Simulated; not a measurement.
**C (Fd-3m): the host for defect calculations**

Aim: the runs on the perfect crystal C (Fd-3m) that a defect calculation needs first.

Calculated with an electronic-structure code; plane-wave PAW DFT, PBEsol; relaxation of the host's cell and atoms; PAW set soft_1, in the first sound run; inputs show where later runs differ.

### 1. The structure

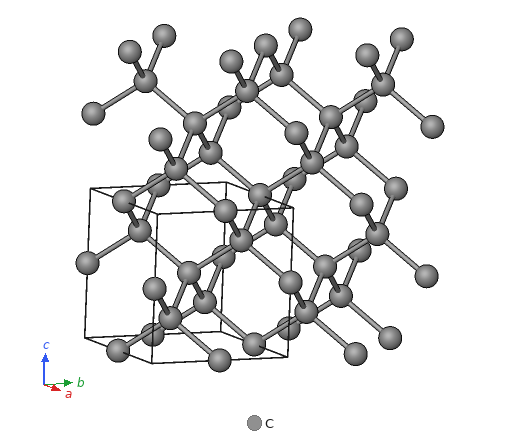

The starting structure, seen slightly off an axis (carbon grey). 1×2×2 cells are drawn. This picture shows the conventional cell, with its axes. Some periodic images of atoms are drawn too.

### 2. Host cell relaxation

Cell and atoms are relaxed together, until forces and stress fall under their thresholds.

Contents of cell/input.yaml:

```yaml
crystal:
  lattice:
    - [0.0, 1.78, 1.78]
    - [1.78, 0.0, 1.78]
    - [1.78, 1.78, 0.0]
  atoms:
    - { symbol: C, position: [0.0, 0.0, 0.0] }
    - { symbol: C, position: [0.25, 0.25, 0.25] }
basis:
  ecutwfc: 420
  xc_grid: 2
hamiltonian:
  xc: pbesol
  pseudopotentials: { kind: paw, paw: { folder: soft_1 }, xc_functional: pbe }
kpoints:
  mp_grid: { grid: [13, 13, 13] }
scf:
  occupations: { method: fixed }
  max_iter: 100
relax:
  f_tol: 0.005
  max_steps: 60
  cell: {}
output:
  forces: true
  stress: true
checkpoint:
  write: "../cell.run"
  compress: false
  write_wavefunctions: false
  write_every: 100000
```

Run with:

```
$ dft run input.yaml --threads 32 --pin off --max-ram 84787MiB --backend cuda --events-out ev --progress --plain --runs-dir out --max-vram 78GiB
```

Numbers of over 12 decimals in the logs are rounded to 6 here.

Output:

```text
[... repeated set-up lines and file paths are left out, and long positions are rounded to six places ...]
Engine: dft, aarch64-unknown-linux-gnu
Pseudopotentials: kind: paw
Pseudopotential: C, paw, valence charge 4, recommended cutoff 420 eV (normal), soft_1/C.paw
Functional definition: PBEsol
  exchange = pbesol_x
  correlation = pbesol_c
device memory: the entry about to start is reckoned to put 0.9 GiB on a device that reports 182.5 GiB free (of which the cap on the GPU budget leaves the run 78.0 GiB)
GPU FFT provider: cuFFT
GPU libraries: cuBLAS 13.8.1, cuFFT 12.4.0, cuSOLVER 12.3.2
GPU matrix products: emulated (plane waves: as basis.precision tells), large ones in fixed point in workspaces of 1.00 GiB
Crystal: 2 atoms, lattice volume = 11.280 Å³
Basis set: ecut = 420 eV, 229 PW (Γ), exchange–correlation on 36×36×36 points (8 copies of the dense FFT grid, shifted against one another)
Bands: 8, of which v1, the nominal top of the filled ones, is band 4 counted from 1 (3 counted from 0)
Symmetry: 48 space group operations
Space group: Fd-3m (ITA 227), of the structure as read, at distance tolerance 2.2e-5 Å
k-points: 84 of 2197
Non-local potential: C, projectors of the file, l = 0: 2, l = 1: 2, l = 2: 1
PAW form: soft (Blöchl's): semilocal exchange-correlation on the pseudo side does not see the compensation charge
PAW frozen core: C, regenerated for the run's functional, and the local potential with it (the file was generated under x = pbe(κ = 0.804, μ = 0.219515), c = pbe(β = 0.066725))
PAW one-centre angular grid: C, 110 points (default); XC on 64 Gauss nodes
Initial density: superposition of atomic densities (chi_scale 0.1, normalization cell)
Initial wavefunctions: pseudopotential atomic-orbital guess
GPU buffer pool allocated for 5832 grid points (all kernels)
GPU transforms: local potential and band sums: pruned to the plane-wave sphere, on 18×18×18
Functional: x = pbesol(κ = 0.804, μ = 0.123457), c = pbesol(β = 0.046)
SCF iter   1: F=—  HF=-493.910347 eV  |Δ(HF+E_count)|=         —  Δρ=1.37e-1  dr2=1.48e0  Hψ=3955
preconditioner: auto → none  [insulator: Δε(μ)=4.789 eV  Ē_g=19.710 eV  n_scr=0 (ndim 8)  ℏωp=31.3 eV  f_vac=0.000  ε∞_Penn≈3.5]
SCF iter   2: F=—  HF=-493.395735 eV  |Δ(HF+E_count)|=   5.15e-1  Δρ=5.40e-2  dr2=2.00e-1  Hψ=1827
SCF iter   3: F=—  HF=-493.336918 eV  |Δ(HF+E_count)|=   5.88e-2  Δρ=5.49e-3  dr2=1.05e-3  Hψ=1193
SCF iter   4: F=—  HF=-493.337142 eV  |Δ(HF+E_count)|=   2.24e-4  Δρ=1.81e-4  dr2=1.45e-6  Hψ=861
SCF iter   5: F=—  HF=-493.337150 eV  |Δ(HF+E_count)|=   7.96e-6  Δρ=6.15e-5  dr2=9.95e-8  Hψ=2197
SCF iter   6: F=-493.337150 eV  HF=-493.337150 eV  |Δ(HF+E_count)|=   1.17e-8  Δρ=2.82e-5  dr2=2.33e-8  Hψ=2351
SCF 1 converged in 6 iterations: F = -493.337150 eV  dr2 = 2.33e-8
  greatest PAW one-centre occupation: 0.645 electrons in one spin orbital (limit 2), on the C atom at site 1 (counted from 0), in its partial waves of l = 0
relax step   1: F+E_penalty+E_count = -493.33714996 eV  Δ(F+E_penalty+E_count) = +0.000e0 eV  max|allowed force component| = 5.551e-17 eV/Å  Δτ_max = 0.0000 Å  P = -2.377 GPa  Ω = 11.280 Å³  (6 SCF iters, dr2 threshold 1.00e-7 eV, accepted)
[... the SCF cycles and remarks between the steps are left out from here to the last step ...]
relax step   2: F+E_penalty+E_count = -493.33766194 eV  Δ(F+E_penalty+E_count) = -5.120e-4 eV  max|allowed force component| = 2.035e-16 eV/Å  Δτ_max = 0.0000 Å  P = -0.923 GPa  Ω = 11.243 Å³  energy of the carried Pulay correction = +1.377e-4 eV  (3 SCF iters, dr2 threshold 2.00e-7 eV, accepted)
relax step   3: F+E_penalty+E_count = -493.33781516 eV  Δ(F+E_penalty+E_count) = -1.532e-4 eV  max|allowed force component| = 1.850e-16 eV/Å  Δτ_max = 0.0000 Å  P = +0.004 GPa  Ω = 11.220 Å³  energy of the carried Pulay correction = +2.249e-4 eV  (3 SCF iters, dr2 threshold 2.00e-7 eV, accepted)
Initial wavefunctions: pseudopotential atomic-orbital guess (no wavefunctions were taken with the density)
iter 1 solved again at ethr=4.31e-9 eV; its pass at ethr=3.10e-3 eV (dr2=3.44e-7 eV) is discarded
SCF iter   1: F=—  HF=-493.337539 eV  |Δ(HF+E_count)|=         —  Δρ=4.39e-5  dr2=3.85e-8  Hψ=5929
SCF iter   2: F=—  HF=-493.337539 eV  |Δ(HF+E_count)|=   1.60e-7  Δρ=2.14e-5  dr2=8.99e-9  Hψ=672
SCF iter   3: F=-493.337539 eV  HF=-493.337539 eV  |Δ(HF+E_count)|=   7.67e-9  Δρ=7.53e-7  dr2=1.05e-11  Hψ=4465
SCF 4 converged in 3 iterations: F = -493.337539 eV  dr2 = 1.05e-11
relax step   4: F+E_penalty+E_count = -493.33753890 eV  Δ(F+E_penalty+E_count) = +2.763e-4 eV  max|allowed force component| = 1.850e-16 eV/Å  Δτ_max = 0.0000 Å  P = -0.037 GPa  Ω = 11.220 Å³  stress off target by 3.67e-2 GPa  SCF on the basis re-selected at this cell (its energy is not comparable with the rows above)  (3 SCF iters)
basis re-selected at this cell: Δ(F+E_penalty+E_count) = +2.763e-4 eV, ΔP = -0.041 GPa vs the last step (what re-selecting the basis moved, of the pressure what is left beyond the Pulay correction that the steps carried, after the strain that the cell walked [...]
SCF converged after 3 iterations
Free energy (F): -493.337539 eV
Harris-Foulkes:  -493.337539 eV  (|F-HF|=1.78e-11)
Internal energy: -493.337539 eV  (E = F + TS)
E sigma→0 (E₀):  -493.337539 eV
Fermi energy:    13.519023 eV
--- Per-component energies (eV) ---
  E_band       = 35.555615
  E_kinetic    = 179.946822
  E_local      = -108.839364  (includes V_loc(G=0)·N_el)
  E_nonlocal   = 45.992666
  E_hartree    = 25.852311
  E_xc         = -94.945396
  E_vxc        = -117.630383  (∫ρ·V_xc dr)
  E_paw        = -192.154728  (= ΣΔE_a)
  E_vpaw       = -15.618779  (= ΣTr[D̂ρ^β])
  E_aug_tail   = 0.000041  (compensation charges beyond the density's cutoff)
  E_ewald      = -349.232090
  E_core_change = 0.042201  (= ΣΔE_core)
  E_smearing   = -0.000000  (= −TS)
  E_closure    = -0.000000  (closes the sum)
  Σ components = -493.337539   (vs F -493.337539, Δ=0.00e0)
--- Forces (eV/Å), atoms counted from 1 ---
  atom   1  C     -0.00000000    -0.00000000    -0.00000000
  atom   2  C      0.00000000     0.00000000     0.00000000
  max |Σ_I F_I| component: 7.40e-17 eV/Å
--- Stress (GPa, compression-positive) ---
       -0.036675       0.000000       0.000000
        0.000000      -0.036675      -0.000000
        0.000000      -0.000000      -0.036675
  P = ⅓ Tr σ = -0.0367 GPa (-0.367 kbar)
--- Band table (eV; the first three rows and the last of 84) ---
  k-point 0: bands = ["-8.1592", "13.5190", "13.5190", "13.5190", "19.0883", "19.0883", "19.0883", "27.0547"]
  k-point 1: bands = ["-7.9935", "12.4366", "13.2340", "13.2340", "19.4599", "19.4599", "19.7307", "27.1813"]
  [... further k-points left out ...]
--- Relaxed structure (3 steps of the walk, 3 accepted, 1 SCFs on fresh bases) ---
  F+E_penalty+E_count = -493.33753890 eV   max|allowed force component| = 1.850e-16 eV/Å   (the final SCF, on the basis selected at the relaxed cell)
  cell:  # Å, volume = 11.2203 Å³
    - [0, 1.776881, 1.776881]
    - [1.776881, 0, 1.776881]
    - [1.776881, 1.776881, 0]
  atoms:
    - { symbol: C, position: [0, 0, 0] }
    - { symbol: C, position: [0.25, 0.25, 0.25] }
```

Run time: 1.6 s. Hardware: 1 × NVIDIA GB200 with 32 threads of Arm Neoverse V2, shared host; peak memory 0.97 GiB.

Step by step:

```tsv
step	energy less that of the first step (eV)	largest force component (eV/Å)	pressure (GPa)	volume (Å³)
1	0.0000	0.0000	-2.38	11.28
2	-0.0005	0.0000	-0.92	11.24
3	-0.0007	0.0000	0.00	11.22
4*	-0.0004	0.0000	-0.04	11.22
```

Relaxation steps marked * repeat the geometry before them on a plane-wave basis chosen anew for their cell, so energy and pressure can jump there.

Forces are held to the 48 operations that the run works with; a distortion that breaks them can't arise in this run.

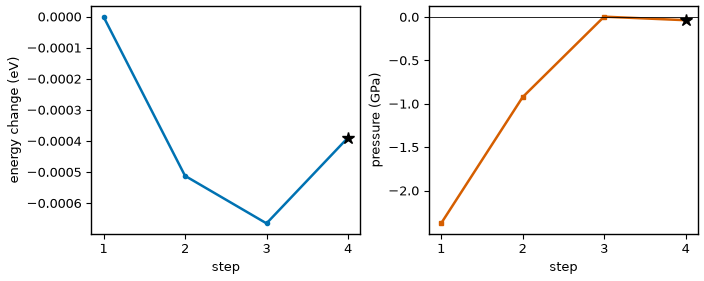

Energy and pressure along the relaxation. Stars mark steps on a basis chosen anew.

```tsv
conventional cell, symmetrised	before	after	change
a (Å)	3.560	3.554	-0.2 %
b (Å)	3.560	3.554	-0.2 %
c (Å)	3.560	3.554	-0.2 %
volume (Å³/atom)	5.64	5.61	-0.5 %
```

The relaxed structure:

```
C
1.0
     0.00000    1.77688    1.77688
     1.77688    0.00000    1.77688
     1.77688    1.77688    0.00000
C
2
Direct
  0.00000 0.00000 0.00000
  0.25000 0.25000 0.25000
```

This step gave:

| Property | Result |
| --- | --- |
| pressure | -0.03667 GPa |

### 3. Dielectric tensors of the host

The response to a uniform electric field gives the electronic dielectric tensor.

This step: plane-wave PAW DFPT, PBEsol; dielectric tensors, Born charges and zone-centre modes of the host; PAW set soft_1.

Contents of eps/input.yaml:

```yaml
crystal:
  lattice:
    - [0.0, 1.7768809742, 1.7768809742]
    - [1.7768809742, 0.0, 1.7768809742]
    - [1.7768809742, 1.7768809742, 0.0]
  atoms:
    - { symbol: C, position: [0.0, 0.0, 0.0] }
    - { symbol: C, position: [0.25, 0.25, 0.25] }
basis:
  ecutwfc: 420
hamiltonian:
  xc: pbesol
  pseudopotentials: { kind: paw, paw: { folder: soft_1 }, xc_functional: pbe }
kpoints:
  mp_grid: { grid: [11, 11, 11] }
scf:
  occupations: { method: fixed }
  max_iter: 100
phonons:
  method: dfpt
  dielectric: true
  rigid_motions: translations
```

Output:

```text
[...]
GPU FFT provider: cuFFT
GPU libraries: cuBLAS 13.8.1, cuFFT 12.4.0, cuSOLVER 12.3.2
[...]
Crystal: 2 atoms, lattice volume = 11.220 Å³
Basis set: ecut = 420 eV, 229 PW (Γ), exchange–correlation on 40×40×40 points (8 copies of the dense FFT grid, shifted against one another)
Bands: 8, of which v1, the nominal top of the filled ones, is band 4 counted from 1 (3 counted from 0)
Symmetry: 48 space group operations
k-points: 216 of 1331 (irreducible under 4 space group operations, time reversal used)
[...]
GPU buffer pool allocated for 8000 grid points (all kernels)
[...]
SCF iter   1: F=—  HF=-493.919512 eV  |Δ(HF+E_count)|=         —  Δρ=1.39e-1  dr2=1.50e0  Hψ=10286
[...]
SCF iter   8: F=-493.337531 eV  HF=-493.337531 eV  |Δ(HF+E_count)|=  7.03e-10  Δρ=1.51e-6  dr2=6.89e-11  Hψ=9972
SCF 1 converged in 8 iterations: F = -493.337531 eV  dr2 = 6.89e-11
[...]
the response reads at least the filled bands of the reference SCF and the lowest empty band at each k-point, and that SCF's band table does not vouch for those bands. The notice of the band table in this run's record says why
NSCF: frozen V_eff on 1 k-points
[...]
DFPT response loops at Γ: preconditioner auto → none (the input reference at scf.mixing.eps_inf says where Resta's filter doesn't serve); β = 0.50; Broyden in place of MSR1
── the response to a field inside a basis, on 12×12×12 k-points: an SCF that follows is theirs, and a resumed run solves both again ──
Bands: 5, of which v1, the nominal top of the filled ones, is band 4 counted from 1 (3 counted from 0)
k-points: 182 of 1728 (irreducible under 12 space group operations)
[...]
Eigensolver: Dense (182 Hₖ)
SCF iter   1: F=—  HF=-493.339659 eV  |Δ(HF+E_count)|=         —  Δρ=4.05e-4  dr2=2.31e-6
[...]
SCF iter   3: F=-493.339662 eV  HF=-493.339662 eV  |Δ(HF+E_count)|=   8.58e-7  Δρ=7.51e-6  dr2=9.28e-10
SCF 1 converged in 3 iterations: F = -493.339662 eV  dr2 = 9.28e-10
[...]
SCF converged after 8 iterations
Free energy (F): -493.337531 eV
[...]
Internal energy: -493.337531 eV  (E = F + TS)
E sigma→0 (E₀):  -493.337531 eV
Fermi energy:    13.519043 eV
[...]
--- Band table (eV; the first three rows and the last of 216) ---
[...]
[... further k-points left out ...]
--- Phonons (Γ-DFPT): 1 representative perturbation + reference, on 216 of 1331 k-points (Σ response iterations 5) ---
  k mesh reduced under 4 symmetry operations, with k and −k counted as one. Each operation leaves every solved perturbation unchanged. A smaller set is not considered because the run solves the response to a homogeneous field
  ASR residual: 3.560e-4 → 0.000e0 eV/Å²; symmetrization residual: 4.974e-14 eV/Å²
  ASR residual per site (eV/Å²): 3.56e-4 3.56e-4
  Γ frequencies (cm⁻¹): 0.00 0.00 0.00 1305.22 1305.22 1305.22
  ε∞ (high-frequency dielectric tensor):
        5.867814     0.000000    -0.000000
        0.000000     5.867814    -0.000000
       -0.000000    -0.000000     5.867814
  ε⁰ (static dielectric tensor: ions relaxed, cell fixed):
        5.867814     0.000000    -0.000000
        0.000000     5.867814    -0.000000
       -0.000000    -0.000000     5.867814
  ε⁰ − ε∞ (ionic part):
        0.000000    -0.000000    -0.000000
       -0.000000     0.000000    -0.000000
       -0.000000    -0.000000     0.000000
  softest optical mode at Γ: 1305.22 cm⁻¹; the repairs (sum rule, projections) moved no ω² at Γ by more than (2.84 cm⁻¹)²
  Born effective charges Z* (e; rows j = field, columns β = displacement):
    site 0:
         0.00000   -0.00000   -0.00000
        -0.00000    0.00000   -0.00000
         0.00000    0.00000    0.00000
    site 1:
         0.00000    0.00000    0.00000
         0.00000   -0.00000    0.00000
        -0.00000   -0.00000   -0.00000
  Z* charge neutrality: 4.728e-4 e pre-enforcement
  solved inside a basis spanned on kpoints, on 12×12×12 k-points, its susceptibility summed on 16×16×16: ε∞ is read to err by 1.6e-2, Z* by 4.4e-3 e (field_mesh: kpoints solves on kpoints)
  optical modes at Γ without the LO–TO term, one row a degenerate level:
      ω (cm⁻¹)  modes    IR ((D/Å)²/amu)
       1305.22      3             0.0000
  optical modes at Γ + LO–TO along q̂ = [1.0000, 0.0000, 0.0000]:
      ω (cm⁻¹)  modes    IR ((D/Å)²/amu)
       1305.22      3             0.0000
  optical modes at Γ + LO–TO along q̂ = [0.0000, 1.0000, 0.0000]:
      ω (cm⁻¹)  modes    IR ((D/Å)²/amu)
       1305.22      3             0.0000
  optical modes at Γ + LO–TO along q̂ = [0.0000, 0.0000, 1.0000]:
      ω (cm⁻¹)  modes    IR ((D/Å)²/amu)
       1305.22      3             0.0000
```

Wall time 6 s (1 × NVIDIA GB200 with 32 threads); peak memory 1.2 GiB.

The column dr2 measures how far the density is from self-consistency, as an energy; F and HF (Harris–Foulkes) agree once it is small.

Electronic dielectric tensor:

```
5.87 0.00 0.00
0.00 5.87 0.00
0.00 0.00 5.87
```

Static dielectric tensor:

```
5.87 0.00 0.00
0.00 5.87 0.00
0.00 0.00 5.87
```

The electronic dielectric tensor is isotropic, 5.87. The static dielectric tensor is isotropic, 5.87.

### 4. Host on a dense mesh

This step: plane-wave PAW DFT, PBEsol; single point of the defect-free host, a test of the k-point sampling; PAW set soft_1.

Contents of dense/input.yaml:

```yaml
crystal:
  lattice:
    - [0.0, 1.7768809742, 1.7768809742]
    - [1.7768809742, 0.0, 1.7768809742]
    - [1.7768809742, 1.7768809742, 0.0]
  atoms:
    - { symbol: C, position: [0.0, 0.0, 0.0] }
    - { symbol: C, position: [0.25, 0.25, 0.25] }
basis:
  ecutwfc: 420
  xc_grid: 2
hamiltonian:
  xc: pbesol
  pseudopotentials: { kind: paw, paw: { folder: soft_1 }, xc_functional: pbe }
kpoints:
  mp_grid: { grid: [13, 13, 13] }
scf:
  occupations: { method: fermi_dirac, width: 0.01 }
  max_iter: 100
  lower_state_search: "off"
checkpoint:
  write: "../dense.run"
  compress: false
  write_wavefunctions: false
  write_every: 100000
```

Output:

```text
[...]
GPU FFT provider: cuFFT
GPU libraries: cuBLAS 13.8.1, cuFFT 12.4.0, cuSOLVER 12.3.2
[...]
Crystal: 2 atoms, lattice volume = 11.220 Å³
Basis set: ecut = 420 eV, 229 PW (Γ), exchange–correlation on 36×36×36 points (8 copies of the dense FFT grid, shifted against one another)
Bands: 8, of which v1, the nominal top of the filled ones, is band 4 counted from 1 (3 counted from 0)
Symmetry: 48 space group operations
[...]
k-points: 84 of 2197
[...]
GPU buffer pool allocated for 5832 grid points (all kernels)
[...]
SCF iter   1: F=—  HF=-493.919510 eV  |Δ(HF+E_count)|=         —  Δρ=1.39e-1  dr2=1.50e0  Hψ=4475
[...]
SCF iter   6: F=-493.337539 eV  HF=-493.337539 eV  |Δ(HF+E_count)|=   1.38e-8  Δρ=4.93e-7  dr2=7.29e-12  Hψ=2026
SCF 1 converged in 6 iterations: F = -493.337539 eV  dr2 = 7.29e-12
[...]
SCF converged after 6 iterations
Free energy (F): -493.337539 eV
[...]
Internal energy: -493.337539 eV  (E = F + TS)
E sigma→0 (E₀):  -493.337539 eV
Fermi energy:    15.537544 eV
[...]
```

Wall time 0.86 s (1 × NVIDIA GB200 with 32 threads); peak memory 0.88 GiB.

(Part 1 of 2 ends here.)

[Logs are printed without paths, hosts, clocks, repeated set-up lines and the standing remarks that a program may print on its own settings, such as how far it seeks lower states.]

[Hosts, paths, dates, database ids (printed as entryN), source tags and the programs' standing remarks are cut or masked in the printed files.]

[Runs of the host that timed out are not shown.]

[For some hosts the program warned that the k-mesh of the response run may be too coarse for force constants and the static dielectric constant; such warnings are not always shown.]
